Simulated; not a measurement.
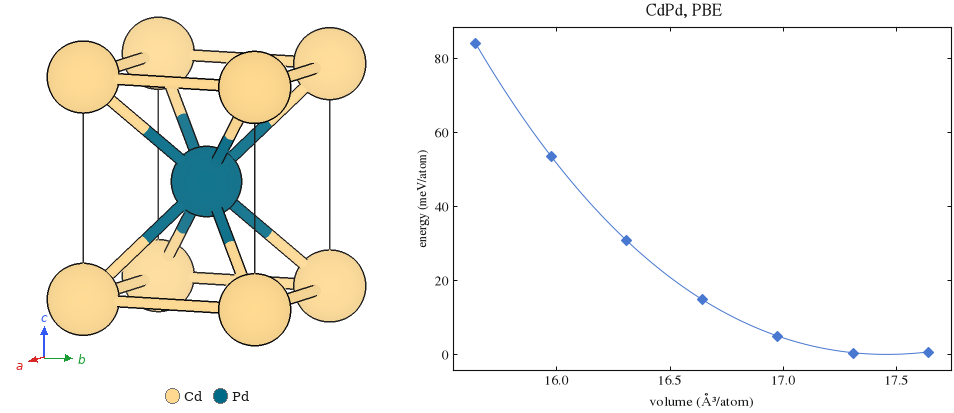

The plot gives the computed energy against volume for CdPd, space group P4/mmm (No. 123). The conventional cell is drawn beside the plot.

The given structure:
```
Cd Pd
1.0
     3.02760    0.00000    0.00000
     0.00000    3.02760    0.00000
     0.00000    0.00000    3.63100
Cd Pd
1 1
Direct
  0.00000 0.00000 0.00000
  0.50000 0.50000 0.50000
```

Method: all-electron LAPW DFT, no spin polarisation; energies at scaled volumes of the given cell, shape and fractions fixed, counted from the fit's minimum, third-order Birch-Murnaghan fit. Level: PBE.

```csv
setting,value
k mesh,9×9×7
occupations,Fermi–Dirac
smearing width,0.05 eV
potentials,"all electron LAPW, scalar relativistic"
program settings,basis error eV/atom 0.0005
```

From this curve and the settings, what does the calculation give for the pressure at the same points?

The pressure falls from 16.68 GPa at volume 15.64 Å³/atom to −1.14 GPa at 17.64 Å³/atom, and changes sign near 17.46 Å³/atom.

```tsv
volume (Å³/atom)	pressure (GPa)
15.64	16.68
15.98	12.74
16.31	9.25
16.64	6.16
16.97	3.42
17.31	1.00
17.64	-1.14
```

Limits of the calculation: shape and atomic fractions are frozen while scaling, which makes layered, chain and framework solids too stiff.

Run time: the PBE equation of state behind this (2 atoms in its input) needed 4.4 min of wall time on one thread of Intel Xeon at 2.5 GHz (Skylake/Cascade Lake). The host was shared, and the program was a development build.
